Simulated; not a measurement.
# The antisite Sb_O in Ca4Sb2O (I4/mmm) at charge −1, part 2 of 2

Aim: the structure, spin and electronic states of Sb_O in Ca4Sb2O (I4/mmm) with charge −1. The model is a cell of 42 host atoms with 1 O taken out and 1 Sb put in.

Plane-wave PAW DFT, PBEsol; relaxation and single points of a defect supercell at fixed charge in a uniform background.

So far: The structure; Relaxing the atoms, PBEsol.

### Step 3. Levels and charges at this geometry

Level of this step: plane-wave PAW DFT, PBEsol; single point of a charged defect supercell on the structure relaxed with PBEsol.

Defect states can disperse in a cell of this size, so the energy is taken again at a 2×2×2 shifted mesh, on the relaxed structure. This run also reports how far each state near the gap is spread.

The sampling is now a 2×2×2 shifted mesh.

File qm1.point/input.yaml:

```yaml
crystal:
  checkpoint: "../qm1.relax.run"
  host: checkpoint
total_charge: -1
basis:
  ecutwfc: 420
  xc_grid: 2
hamiltonian:
  xc: pbesol
kpoints:
  mp_grid: { grid: [2, 2, 2], shift: [0.5, 0.5, 0.5] }
scf:
  occupations: { method: fermi_dirac, width: 0.01 }
  max_iter: 60
output:
  forces: true
  eigenvalues: true
  charged_corrections:
    epsilon: [9.63, 9.63, 8.51]
    static_epsilon: [20.15, 20.15, 41.79]
    defect_position: [0.25, 0.5, 0.0]
  eigenstates: { localisation: true }
  populations: true
  band_densities: [{ bands: [v1, v1] }, { bands: [c1, c1] }]
  write_density: true
  write_potential: true
  volumetric_format: npy
checkpoint:
  read: "../qm1.relax.run"
  write: "../qm1.point.run"
  compress: false
  write_wavefunctions: false
  write_every: 100000
```

Run with:

```
dft run input.yaml --threads 4 --pin off --max-ram 6594MiB --backend cpu --events-out ev --progress --plain --runs-dir out
```

Numbers of over 12 decimals in the logs are rounded to 6 here.

The log of the run:

```text
[...]
crystal.checkpoint: the structure is that of <dir>, a `relax` run, at its step 15: its result, under pbesol at a charge of -1 e; 42 atoms read, 0 with a starting moment; crystal.structure_sha256 for this input is
[...]
Crystal: 42 atoms, lattice volume = 1041.825 Å³
Basis set: ecut = 420 eV, 20375 PW (Γ), exchange–correlation on 128×192×120 points (8 copies of the dense FFT grid, shifted against one another)
Bands: 280, of which v1, the nominal top of the filled ones, is band 233 counted from 1 (232 counted from 0)
Symmetry: 1 space group operations
[...]
k-points: 4 of 8 (time reversal used)
[...]
SCF iter   9: F=-129199.198188 eV  HF=-129199.198188 eV  |F-HF|=1.31e-9  |Δ(HF+E_count)|=   2.63e-9  Δρ=1.56e-6  dr2=3.41e-8  ethr=2.15e-11  ⟨swp⟩=10.5  Hψ=6556  notcnv=0
SCF 1 converged in 9 iterations: F = -129199.198188 eV  dr2 = 3.41e-8
[...]
SCF converged after 9 iterations
Free energy (F): -129199.198188 eV
[...]
Internal energy: -129199.198188 eV  (E = F + TS)
E sigma→0 (E₀):  -129199.198188 eV
Fermi energy:    9.335394 eV
[...]
--- Forces (eV/Å), atoms counted from 1 ---
  atom   1  Ca     0.01118376     0.02353392    -0.12771245
  atom   2  Ca    -0.04209937     0.04503232     0.06669771
  [... 5 atoms left out ...]
  atom   8  Ca    -0.01658002     0.02390336    -0.08935021
  atom   9  Ca    -0.05954200     0.03515627     0.06681486
  atom  10  Ca     0.02106166    -0.05724351     0.20233252
  atom  11  Ca    -0.01669125    -0.01995974    -0.13472443
  atom  12  Sb     0.23219940     0.01617634    -0.16571097
  atom  13  Sb    -0.05693492     0.10994177     0.24344903
  atom  14  Sb     0.01429118    -0.03954859    -0.01846462
  [... 3 atoms left out ...]
  atom  18  Ca    -0.04588580     0.02531004    -0.21697837
  [... 12 atoms left out ...]
  atom  31  Ca    -0.04453378    -0.07126451     0.18050796
  [... 2 atoms left out ...]
  atom  34  Sb    -0.28562993     0.14755869     0.04142865
  [... 8 atoms left out ...]
  max |Σ_I F_I| component: 1.06e-5 eV/Å
[...]
F Makov-Payne    = n/a  (the rows are of the electrons' constant alone; dft place-levels tells what screens the charge)
[...]
--- Band table (eV) ---
[...]
[... further k-points left out ...]
--- Löwdin populations: 42 sites ---
  site symbol       q [e]
     0     Ca      8.5170
     1     Ca      8.4838
  [... 5 atoms left out ...]
     7     Ca      8.4758
     8     Ca      8.4824
     9     Ca      8.4501
    10     Ca      8.4559
    11     Sb     16.6969
    12     Sb     16.6939
    13     Sb     16.8435
  [... 3 atoms left out ...]
    17     Ca      8.4551
  [... 12 atoms left out ...]
    30     Ca      8.4486
  [... 2 atoms left out ...]
    33     Sb     16.6993
  [... 8 atoms left out ...]
  spilling = 0.017827 (of n_electrons = 466.000000)
--- Band densities, each state counted as filled ---
  window                                       electrons  max residual (eV)  cut levels
  bands: [v1, v1]                               2.000000             2.2e-9           0
  bands: [c1, c1]                               2.000000             1.3e-4           0
```

It took 85 s on 4 threads of Arm Neoverse V2, shared host; peak memory 4.8 GiB; 5.5 min of CPU time.

The column dr2 measures how far the density is from self-consistency, as an energy; F and HF (Harris–Foulkes) agree once it is small.

Under PBEsol at a 2×2×2 shifted mesh the largest force component on this structure is 0.31 eV/Å, so it isn't at rest in these settings.

States next to the filling edge at the first k-point, on the run's own zero (eigenstates.tsv). The participation number counts the atoms that a state is spread over, of 42; bands count from 0.

```tsv
spin	band	energy (eV)	occupation	participation	largest share on	share
both	227	7.787	2.00	22.0	Sb41	0.11
both	228	7.903	2.00	24.6	Sb41	0.08
both	229	7.954	2.00	23.9	Sb20	0.09
both	230	8.420	2.00	11.7	Sb14	0.24
both	231	8.557	2.00	10.7	Sb14	0.26
both	232	8.625	2.00	10.9	Sb14	0.25
both	233	9.973	0.00	28.6	Ca30	0.10
both	234	10.110	0.00	25.1	Ca1	0.09
both	235	10.154	0.00	32.2	Ca30	0.06
both	236	10.228	0.00	27.6	Ca23	0.08
both	237	10.250	0.00	26.1	Ca30	0.08
```

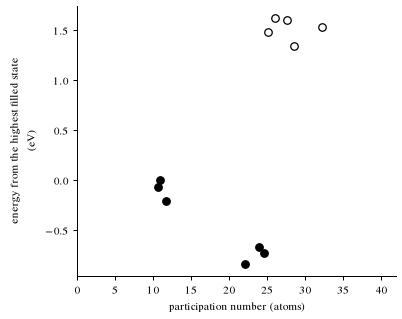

States next to the filling edge at the first k-point: energy against spread. Filled marks are occupied, open marks empty.

Under PBEsol at the first k-point of a 2×2×2 shifted mesh, the highest filled state is spread over 11 of 42 atoms, and the lowest empty one, 1.35 eV above it, is spread over 29 of 42 atoms.

Löwdin populations of the atoms near the centre, and their excess over far atoms of the same element, which can also hold differences between inequivalent host sites (the log counts sites from 0):

```tsv
atom	distance from the centre (Å)	electrons	excess
Sb14	0.06	16.843	0.110
Ca31	2.64	8.449	-0.044
Ca11	2.66	8.456	-0.037
Ca10	2.68	8.450	-0.043
Ca18	2.69	8.455	-0.037
Ca9	2.86	8.482	-0.010
Ca8	2.90	8.476	-0.017
Sb34	3.93	16.699	-0.034
```

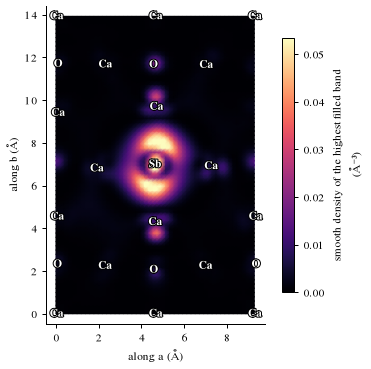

Smooth density of the highest filled band in the ab plane at fractional z = 0.000, through the centre, with atoms of Ca and O and Sb within 0.45 Å of it.

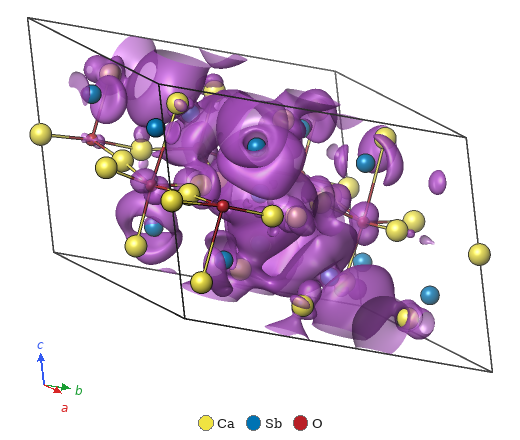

Surface of smooth density of the highest filled band = 0.0025 Å⁻³, which holds about 70 % of the integral of its size. Bonds to atoms that aren't drawn are left out.

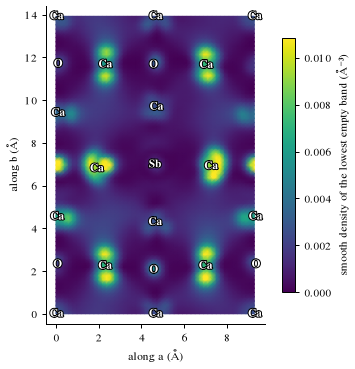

Smooth density of the lowest empty band in the ab plane at fractional z = 0.000, through the centre, with atoms of Ca and O and Sb within 0.45 Å of it.

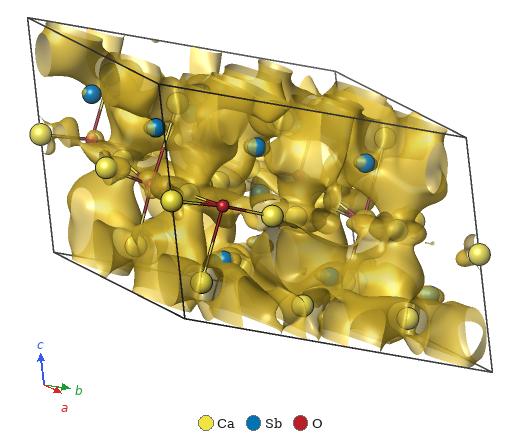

Surface of smooth density of the lowest empty band = 0.0018 Å⁻³, which holds about 70 % of the integral of its size. Bonds to atoms that aren't drawn are left out.

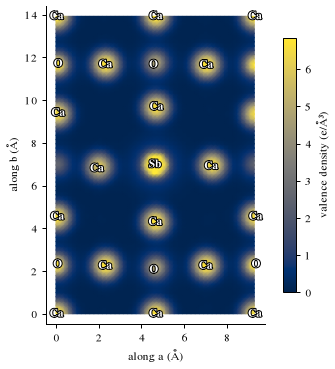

Valence density in the ab plane at fractional z = 0.000, through the centre, with atoms of Ca and O and Sb within 0.45 Å of it. It is the smooth field of the valence electrons, not physical close to the nuclei.

### Step 4. Results

| Item | Value |
| --- | --- |
| charge | −1 |
| total moment | none, the run has no spin polarisation |
| energy gained in the first finished relaxation of this state as set up | 5.55 eV, from the randomly displaced start |
| largest displacement from the ideal sites | 0.53 Å |
| neighbours of Sb14 | Ca 2.66, Ca 2.67, Ca 2.68, Ca 2.68, Ca 2.85, Ca 2.91 Å |
| move of Sb14 off its site | 0.06 Å |
| highest filled state at the first k-point | spread over 11 of 42 atoms |
| lowest empty state at the first k-point | 1.35 eV above it, spread over 29 of 42 atoms |

In words: At charge −1 the cell relaxes by 5.55 eV from its start (a figure that depends in part on that start) in its first finished relaxation; after the last one (PBEsol) atoms stand up to 0.53 Å from the ideal sites; at the first k-point the highest filled state is spread over 11 of 42 atoms and the lowest empty one lies 1.35 eV above it. The energy fell by 5.548 eV from the randomly displaced start; against the sites as typed, O35 ends farthest off, by 0.53 Å. What this leaves open: the images are only 8.7 Å apart; PBEsol makes the gap too small and tends to spread out bound carriers; spin–orbit coupling, which can matter with heavy atoms, is left out; force components of up to 0.31 eV/Å remain in a run at the final settings.

[Logs are printed without paths, hosts, clocks, repeated set-up lines and the standing remarks that a program may print on its own settings, such as how far it seeks lower states.]

[Hosts, paths, dates, database ids (printed as entryN), source tags and the programs' standing remarks are cut or masked in the printed files.]

[A defect's name tells the site on which it was built; relaxed atoms can leave that site.]

[For some hosts the program warned that the k-mesh of the response run may be too coarse for force constants and the static dielectric constant; such warnings are not shown here.]
